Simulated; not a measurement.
# LiMgBN2 (001): surface energy and levels, part 3 of 4

Aim: for LiMgBN2, find the bulk's equilibrium cell, then compute energy, relaxation and work function or band edges of the (001) face.

DFT PBEsol, scalar-relativistic, plane waves, PAW.

## 8. The slab as cut, atoms at the bulk's places

The cell repeats along c, and a dipole correction in the vacuum removes the field between the copies.

input.yaml

```yaml
crystal:
  lattice:
    - [3.7791680991, 0.0, 0.0]
    - [0.0, 3.7791680991, 0.0]
    - [0.0, 0.0, 25.5870566249]
  atoms:
    - { symbol: "N", position: [0.5, 0.5, 0.2931169501] }
    - { symbol: Li, position: [0.0, 0.5, 0.3270954628] }
    - { symbol: Mg, position: [0.5, 0.0, 0.3270954628] }
    - { symbol: "N", position: [0.0, 0.0, 0.3610739756] }
    - { symbol: B, position: [0.0, 0.0, 0.4135477314] }
    - { symbol: "N", position: [0.0, 0.0, 0.4660214873] }
    - { symbol: Li, position: [0.5, 0.0, 0.5] }
    - { symbol: Mg, position: [0.0, 0.5, 0.5] }
    - { symbol: "N", position: [0.5, 0.5, 0.5339785127] }
    - { symbol: B, position: [0.5, 0.5, 0.5864522686] }
    - { symbol: "N", position: [0.5, 0.5, 0.6389260244] }
    - { symbol: Li, position: [0.0, 0.5, 0.6729045372] }
    - { symbol: Mg, position: [0.5, 0.0, 0.6729045372] }
    - { symbol: "N", position: [0.0, 0.0, 0.7068830499] }
basis:
  ecutwfc: 420
kpoints:
  mp_grid: { grid: [7, 7, 1] }
hamiltonian:
  xc: pbesol
scf:
  occupations: { method: gaussian, width: 0.05 }
output:
  forces: true
  stress: true
  eigenvalues: true
  write_density: true
  write_potential: true
  elf: true
  volumetric_format: npy
efield:
  axis: 3
  dipole_correction: true
  ramp_width: 0.04
```

Started as:

```console
> dft run input.yaml --threads 1 --pin off --max-ram 3072MiB --backend cpu --events-out ev --progress --plain --runs-dir out
```

Log:

```text
Warning: RAYON_NUM_THREADS=1 ignored (pool sized by the plan → 1); use --threads N
Engine: dft, x86_64-unknown-linux-gnu
Pseudopotentials: kind: paw
Pseudopotential: N, paw, valence charge 5, recommended cutoff 420 eV (normal), N.paw
Pseudopotential: Li, paw, valence charge 3, recommended cutoff 420 eV (normal), Li.paw
Pseudopotential: Mg, paw, valence charge 10, recommended cutoff 420 eV (normal), Mg.paw
Pseudopotential: B, paw, valence charge 3, recommended cutoff 420 eV (normal), B.paw
Functional definition: PBEsol
  exchange = pbesol_x
  correlation = pbesol_c
Crystal: 14 atoms, lattice volume = 365.437 Å³
Basis set: ecut = 420 eV, 7133 PW (Γ), exchange–correlation on 54×54×360 points (8 copies of the dense FFT grid, shifted against one another)
Bands: 52, of which v1, the nominal top of the filled ones, is band 38 counted from 1 (37 counted from 0)
Symmetry: 4 space group operations
k-points: 16 of 49
Non-local potential: N, projectors of the file, l = 0: 2, l = 1: 2, l = 2: 1
Non-local potential: Li, projectors of the file, l = 0: 3, l = 1: 2, l = 2: 1
Non-local potential: Mg, projectors of the file, l = 0: 3, l = 1: 2, l = 2: 1
Non-local potential: B, projectors of the file, l = 0: 2, l = 1: 2, l = 2: 1
PAW form: soft (Blöchl's): semilocal exchange-correlation on the pseudo side does not see the compensation charge
PAW frozen core: N, regenerated for the run's functional, and the local potential with it (the file was generated under x = pbe(κ = 0.804, μ = 0.2195149727645171), c = pbe(β = 0.06672455060314922))
PAW frozen core: Mg, regenerated for the run's functional, and the local potential with it (the file was generated under x = pbe(κ = 0.804, μ = 0.2195149727645171), c = pbe(β = 0.06672455060314922))
PAW frozen core: B, regenerated for the run's functional, and the local potential with it (the file was generated under x = pbe(κ = 0.804, μ = 0.2195149727645171), c = pbe(β = 0.06672455060314922))
PAW one-centre angular grid: N, 110 points (default); XC on 64 Gauss nodes
PAW one-centre angular grid: Li, 110 points (default); XC on 64 Gauss nodes
PAW one-centre angular grid: Mg, 110 points (default); XC on 64 Gauss nodes
PAW one-centre angular grid: B, 110 points (default); XC on 64 Gauss nodes
Initial density: superposition of atomic densities (neutral atoms: chi_scale 0, normalization atom), corrected by the library's trained network
Initial wavefunctions: pseudopotential atomic-orbital guess
Functional: x = pbesol(κ = 0.804, μ = 0.12345679012345678), c = pbesol(β = 0.046)
SCF iter   1: F=—  HF=-8925.594647 eV  |F-HF|=—  |Δ(HF+E_count)|=         —  Δρ=7.63e-3  dr2=2.16e-1  ethr=1.77e-3  p=0.000 e·Å  D=5.14e-14 V/Å  ΔV_dip=-0.00 eV  dr2_dipole=5.70e-5  V_vac-E_F(+/−)=6.73/6.73 eV  ⟨swp⟩=8.2  Hψ=3932  notcnv=0  defer=61
efield: sawtooth ramp at fractional position 0.9800 (placed from the atoms, in the widest stretch of the axis that holds none; the zero of the levels goes with the place), width 0.0400; the density the first Hamiltonian is built on has a dipole p = 0.000 e·Å; the dipole correction subtracts the counter field D = 5.14e-14 V/Å, which shifts the + side's vacuum level by -0.00 eV against the − side's; the planar-averaged density in the ramp window peaks in size at 2.6e-5 e/Å³
preconditioner: auto → LDOS  [metal: Δε(μ)=0.026 eV  Ē_g=11.182 eV  σ=0.050 eV  W_gap=0.28  n_scr=60 (ndim 8)  ℏωp=13.0 eV  f_vac=0.503  D(μ)=17.81/eV (n_scr^D=168)  β→1.0]
SCF iter   2: F=—  HF=-8925.549868 eV  |F-HF|=—  |Δ(HF+E_count)|=   4.48e-2  Δρ=4.94e-3  dr2=8.61e-2  ethr=2.88e-4  p=0.000 e·Å  D=8.94e-5 V/Å  ΔV_dip=-0.00 eV  dr2_dipole=2.33e-4  V_vac-E_F(+/−)=6.80/6.81 eV  ⟨swp⟩=3.0  Hψ=1491  notcnv=0  defer=131
SCF iter   3: F=—  HF=-8925.543795 eV  |F-HF|=—  |Δ(HF+E_count)|=   6.07e-3  Δρ=3.41e-3  dr2=4.49e-2  ethr=1.15e-4  p=0.000 e·Å  D=6.21e-5 V/Å  ΔV_dip=-0.00 eV  dr2_dipole=7.58e-6  V_vac-E_F(+/−)=6.84/6.85 eV  ⟨swp⟩=2.0  Hψ=1144  notcnv=0  defer=131
SCF iter   4: F=—  HF=-8925.543292 eV  |F-HF|=—  |Δ(HF+E_count)|=   5.04e-4  Δρ=2.69e-3  dr2=3.06e-2  ethr=5.98e-5  p=0.000 e·Å  D=1.03e-4 V/Å  ΔV_dip=-0.00 eV  dr2_dipole=1.23e-3  V_vac-E_F(+/−)=6.88/6.89 eV  ⟨swp⟩=1.2  Hψ=714  notcnv=0  defer=131
SCF iter   5: F=—  HF=-8925.540490 eV  |F-HF|=—  |Δ(HF+E_count)|=   2.80e-3  Δρ=2.51e-3  dr2=1.96e-2  ethr=4.08e-5  p=0.000 e·Å  D=1.82e-6 V/Å  ΔV_dip=-0.00 eV  dr2_dipole=1.06e-3  V_vac-E_F(+/−)=6.94/6.94 eV  ⟨swp⟩=2.0  Hψ=845  notcnv=0  defer=131
SCF iter   6: F=—  HF=-8925.539537 eV  |F-HF|=—  |Δ(HF+E_count)|=   9.54e-4  Δρ=1.24e-3  dr2=9.42e-3  ethr=2.61e-5  p=0.000 e·Å  D=5.15e-5 V/Å  ΔV_dip=-0.00 eV  dr2_dipole=4.62e-5  V_vac-E_F(+/−)=6.96/6.96 eV  ⟨swp⟩=1.0  Hψ=701  notcnv=0  defer=131
SCF iter   7: F=—  HF=-8925.539422 eV  |F-HF|=—  |Δ(HF+E_count)|=   1.14e-4  Δρ=7.87e-4  dr2=5.07e-3  ethr=1.26e-5  p=0.000 e·Å  D=1.83e-6 V/Å  ΔV_dip=-0.00 eV  dr2_dipole=4.15e-5  V_vac-E_F(+/−)=6.96/6.96 eV  ⟨swp⟩=1.1  Hψ=703  notcnv=0  defer=131
SCF iter   8: F=—  HF=-8925.538972 eV  |F-HF|=—  |Δ(HF+E_count)|=   4.50e-4  Δρ=5.33e-4  dr2=2.20e-3  ethr=6.76e-6  p=-0.000 e·Å  D=-9.06e-6 V/Å  ΔV_dip=0.00 eV  dr2_dipole=6.25e-6  V_vac-E_F(+/−)=6.95/6.95 eV  ⟨swp⟩=2.0  Hψ=818  notcnv=0  defer=131
SCF iter   9: F=—  HF=-8925.538825 eV  |F-HF|=—  |Δ(HF+E_count)|=   1.47e-4  Δρ=2.52e-4  dr2=8.04e-4  ethr=2.94e-6  p=0.000 e·Å  D=7.42e-6 V/Å  ΔV_dip=-0.00 eV  dr2_dipole=1.09e-4  V_vac-E_F(+/−)=6.94/6.94 eV  ⟨swp⟩=1.7  Hψ=753  notcnv=0  defer=131
SCF iter  10: F=—  HF=-8925.538802 eV  |F-HF|=—  |Δ(HF+E_count)|=   2.23e-5  Δρ=3.08e-4  dr2=5.58e-4  ethr=1.07e-6  p=-0.000 e·Å  D=-1.72e-5 V/Å  ΔV_dip=0.00 eV  dr2_dipole=1.67e-4  V_vac-E_F(+/−)=6.93/6.93 eV  ⟨swp⟩=1.9  Hψ=755  notcnv=0  defer=131
SCF iter  11: F=—  HF=-8925.538765 eV  |F-HF|=—  |Δ(HF+E_count)|=   3.76e-5  Δρ=8.67e-5  dr2=5.51e-5  ethr=7.44e-7  p=0.000 e·Å  D=8.57e-6 V/Å  ΔV_dip=-0.00 eV  dr2_dipole=2.30e-8  V_vac-E_F(+/−)=6.93/6.93 eV  ⟨swp⟩=1.5  Hψ=723  notcnv=0  defer=131
SCF iter  12: F=—  HF=-8925.538532 eV  |F-HF|=—  |Δ(HF+E_count)|=   2.32e-4  Δρ=4.73e-5  dr2=1.87e-5  ethr=7.35e-8  p=-0.000 e·Å  D=-3.84e-7 V/Å  ΔV_dip=0.00 eV  dr2_dipole=5.73e-6  V_vac-E_F(+/−)=6.93/6.93 eV  ⟨swp⟩=2.0  Hψ=970  notcnv=0  defer=131
SCF iter  13: F=—  HF=-8925.538535 eV  |F-HF|=—  |Δ(HF+E_count)|=   2.60e-6  Δρ=2.13e-5  dr2=1.93e-6  ethr=2.50e-8  p=0.000 e·Å  D=2.81e-6 V/Å  ΔV_dip=-0.00 eV  dr2_dipole=2.54e-7  V_vac-E_F(+/−)=6.94/6.94 eV  ⟨swp⟩=2.0  Hψ=905  notcnv=0  defer=131
SCF iter  14: F=—  HF=-8925.538535 eV  |F-HF|=—  |Δ(HF+E_count)|=   3.85e-7  Δρ=1.44e-5  dr2=7.45e-7  ethr=2.57e-9  p=0.000 e·Å  D=7.45e-8 V/Å  ΔV_dip=-0.00 eV  dr2_dipole=1.11e-7  V_vac-E_F(+/−)=6.94/6.94 eV  ⟨swp⟩=1.8  Hψ=843  notcnv=0  defer=131
SCF iter  15: F=—  HF=-8925.538536 eV  |F-HF|=—  |Δ(HF+E_count)|=   4.40e-7  Δρ=1.14e-5  dr2=4.24e-7  ethr=9.93e-10  p=0.000 e·Å  D=3.36e-7 V/Å  ΔV_dip=-0.00 eV  dr2_dipole=1.83e-8  V_vac-E_F(+/−)=6.94/6.94 eV  ⟨swp⟩=1.4  Hψ=728  notcnv=0  defer=131
SCF iter  16: F=—  HF=-8925.538536 eV  |F-HF|=—  |Δ(HF+E_count)|=   1.18e-7  Δρ=7.72e-6  dr2=1.40e-7  ethr=5.65e-10  p=0.000 e·Å  D=5.60e-7 V/Å  ΔV_dip=-0.00 eV  dr2_dipole=1.43e-8  V_vac-E_F(+/−)=6.94/6.94 eV  ⟨swp⟩=1.2  Hψ=707  notcnv=0  defer=131
SCF iter  17: F=-8925.538536 eV  HF=-8925.538536 eV  |F-HF|=8.22e-8  |Δ(HF+E_count)|=   1.48e-7  Δρ=3.64e-6  dr2=4.96e-8  ethr=1.33e-10  p=0.000 e·Å  D=1.58e-8 V/Å  ΔV_dip=-0.00 eV  dr2_dipole=2.10e-9  V_vac-E_F(+/−)=6.94/6.94 eV  ⟨swp⟩=22.3  Hψ=6789  notcnv=0
SCF 1 converged in 17 iterations: F = -8925.538536 eV  dr2 = 4.96e-8
WARN: The output density's exchange-correlation potential varies sharply where the density is thin. Do not read a vacuum level from v_tot or v_xc, or from such a field of the output density. On a cell that repeats whose density bears no net charge and no dipole along the vacuum's axis use v_es (v_loc + v_h of the components); under efield.dipole_correction with no amplitude use v_es + v_field, which holds any external_charges[].barrier, or the levels of the report's work_function block, which leave it out; under a non-zero efield.amplitude the vacuum is tilted and has no level; on a cell that repeats and bears such a dipole with no correction it is tilted too, and efield.dipole_correction with no amplitude gives each side of its ramp a level where efield: is served; in a cell that repeats whose density bears a net charge (total_charge, or a fill off its count) it is curved and has none; of a slab under crystal.periodic whose density bears no net charge use v_es, which has a level on each side, short of where the two are joined; of another it falls or rises all the way out and has none; of a slab beside external_charges read slab_vacuum_level instead, which it has where they leave it neutral. The grid or the basis barely resolves most such structure, and the values can differ between equally converged runs; as a rule a tighter scf.convergence.dr2_threshold does not remove it. Where the density itself ripples (under the LDA too) a higher basis.ecutwfc lessens it. The files hold the spikes' plane waves up to the density's cutoff. Files: v_tot_of_output_density and the like, and their columns of v_z.tsv (output.write_potential); v_xc_of_output_density and the like, and their columns of v_comp_z.tsv (output.write_potential_components). Measured: with its Gaussian average of σ = 0.25 Å subtracted twice, the exchange-correlation potential is over 0.1 eV at 51 of the grid points where the equally averaged density (valence and model cores) is under 1e-3 e/Å³, and 0.208 eV at the most among them, at an averaged density of 3.4e-7 e/Å³. The input density's (outcome.potential() and, of a run that writes arrays, v_tot and v_xc) is over 0.1 eV, so measured, at 205 points of its own thin density, 0.183 eV at the most. See output.write_potential in the manual, Limitations
SCF converged after 17 iterations
Free energy (F): -8925.538536 eV
Harris-Foulkes:  -8925.538536 eV  (|F-HF|=8.22e-8)
Internal energy: -8925.513722 eV  (E = F + TS)
E sigma→0 (E₀):  -8925.526129 eV
Entropy (-TS):   -0.024814 eV (-1.772 meV/atom)
Fermi energy:    -1.880463 eV
Dipole field:    D = -0.000046 V/Å  (p = -0.000092 e·Å, saw-weighted, corrected)
Work function:   Φ+ = 6.9395 eV   Φ− = 6.9383 eV
Levels:          The Fermi level and band energies are counted from a zero that moves with the ramp; work functions are not
--- Per-component energies (eV) ---
  E_band       = -1801.906956
  E_kinetic    = 1166.520966
  E_local      = -47852.376801  (includes V_loc(G=0)·N_el)
  E_nonlocal   = 491.938132
  E_hartree    = 22650.402686
  E_xc         = -534.256655
  E_vxc        = -678.485716  (∫ρ·V_xc dr)
  E_paw        = -1785.560401  (= ΣΔE_a)
  E_vpaw       = -230.308170  (= ΣTr[D̂ρ^β])
  E_aug_tail   = 0.000640  (compensation charges beyond the density's cutoff)
  E_efield     = 0.000000  (sawtooth field / dipole correction)
  E_vefield    = 0.000000  (∫n·V_field dr)
  E_ewald      = 16937.443109
  E_core_change = 0.374602  (= ΣΔE_core)
  E_smearing   = -0.024814  (= −TS)
  E_closure    = -0.000000  (closes the sum)
  Σ components = -8925.538536   (vs F -8925.538536, Δ=0.00e0)
--- Forces (eV/Å), atoms counted from 1 ---
  atom   1  N      0.00000000     0.00000000     1.33512462
  atom   2  Li     0.00000000     0.00000000    -0.48297392
  atom   3  Mg     0.00000000     0.00000000    -1.16979668
  atom   4  N      0.00000000     0.00000000     0.21815274
  atom   5  B      0.00000000     0.00000000     0.10174633
  atom   6  N      0.00000000     0.00000000     0.04293083
  atom   7  Li     0.00000000     0.00000000     0.00000069
  atom   8  Mg     0.00000000     0.00000000     0.00000045
  atom   9  N      0.00000000     0.00000000    -0.04293729
  atom  10  B      0.00000000     0.00000000    -0.10173971
  atom  11  N      0.00000000     0.00000000    -0.21815542
  atom  12  Li     0.00000000     0.00000000     0.48298552
  atom  13  Mg     0.00000000     0.00000000     1.16981604
  atom  14  N      0.00000000     0.00000000    -1.33516083
  max |Σ_I F_I| component: 6.62e-6 eV/Å
--- Stress (GPa, compression-positive) ---
        0.279558       0.000000       0.000000
        0.000000       0.279575       0.000000
        0.000000       0.000000      -0.696175
  P = ⅓ Tr σ = -0.0457 GPa (-0.457 kbar)
--- Band table (eV; the first three rows and the last of 16) ---
  k-point 0: bands = ["-75.5941", "-74.6268", "-74.6268", "-45.4048", "-44.7410", "-44.7409", "-42.5961", "-42.5188", "-42.5188", "-41.6108", "-41.6108", "-41.5734", "-41.5734", "-41.5484", "-41.5484", "-16.8383", "-16.5816", "-16.1981", "-15.9752", "-13.3018", "-13.3015", "-7.1722", "-6.4283", "-5.9382", "-5.3702", "-5.3589", "-5.3589", "-4.9211", "-4.9211", "-3.7263", "-3.7263", "-3.0878", "-3.0878", "-2.3562", "-2.3326", "-1.8815", "-1.8815", "-1.7854", "-1.7854", "0.4085", "0.8726", "3.4360", "3.5811", "4.0197", "4.1653", "4.4279", "4.4279", "5.0548", "5.0881", "5.0881", "5.3917", "5.8628"]
  k-point 1: bands = ["-75.5941", "-74.6268", "-74.6268", "-45.4047", "-44.7409", "-44.7408", "-42.5961", "-42.5195", "-42.5188", "-41.6107", "-41.6107", "-41.5741", "-41.5733", "-41.5491", "-41.5484", "-16.7987", "-16.5628", "-16.1733", "-15.9736", "-13.3079", "-13.2713", "-7.1543", "-6.5397", "-5.9932", "-5.7347", "-5.3027", "-5.2024", "-5.1908", "-4.8981", "-3.8333", "-3.6587", "-3.2843", "-3.0780", "-2.2417", "-2.1837", "-2.0498", "-1.9055", "-1.8982", "-1.8167", "0.8122", "1.1357", "3.6605", "3.8397", "4.1268", "4.2843", "4.4462", "4.4489", "4.8022", "5.0224", "5.2855", "5.6310", "6.1018"]
  k-point 2: bands = ["-75.5940", "-74.6268", "-74.6268", "-45.4044", "-44.7406", "-44.7406", "-42.5960", "-42.5210", "-42.5186", "-41.6106", "-41.6106", "-41.5757", "-41.5732", "-41.5508", "-41.5482", "-16.6994", "-16.5282", "-16.1106", "-15.9755", "-13.3240", "-13.2016", "-7.1547", "-6.7967", "-6.1452", "-6.0403", "-5.6340", "-5.3444", "-5.1573", "-4.8587", "-3.9414", "-3.6157", "-3.4800", "-3.0671", "-2.5673", "-2.2024", "-1.9494", "-1.9091", "-1.8976", "-1.8737", "1.6829", "1.7521", "3.6992", "3.9054", "4.5018", "4.5309", "4.7433", "4.8585", "4.8738", "5.2254", "5.8782", "6.0705", "6.2941"]
  k-point 15: bands = ["-75.5939", "-74.6267", "-74.6266", "-45.4028", "-44.7389", "-44.7389", "-42.5956", "-42.5227", "-42.5226", "-41.6102", "-41.6102", "-41.5774", "-41.5774", "-41.5525", "-41.5525", "-16.4454", "-16.4302", "-15.9583", "-15.9477", "-13.1387", "-13.1387", "-6.7508", "-6.6389", "-6.4436", "-6.1432", "-6.0288", "-5.7792", "-5.7586", "-5.6273", "-4.3531", "-4.1628", "-3.7633", "-3.5050", "-2.6458", "-2.5318", "-2.3058", "-2.2635", "-2.0230", "-1.9823", "2.6436", "2.8795", "3.4717", "3.6913", "3.7931", "4.0032", "5.2174", "5.2191", "5.4675", "5.5857", "7.0096", "7.4955", "7.6551"]
```

It took 42 s on 1 thread of an x86-64 CPU, shared host; peak memory 0.7 GiB.

Read from this run: work function 6.94 eV.

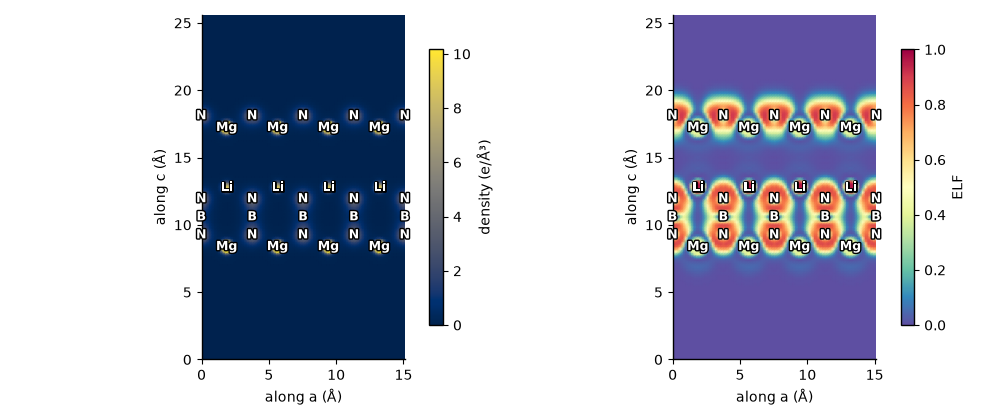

Density (left) and ELF (right) in a lattice plane of the grid's cell (edges 3.78 and 25.59 Å, at 0.000 of the third edge), which holds Mg and N and B and Li. Only atoms in the plane are labelled; the density scale stops at 10.16 e/Å³. Both are smooth fields of the valence electrons: close to the nuclei they are not physical.

Outside the cores ELF peaks at 0.91 in the shell around N, 0.6 Å from N; 0.90 beside N, off the lines to its neighbours, 0.7 Å from N; 0.87 on the B–N line, 0.6 Å from B.

[end of part 3 of 4]
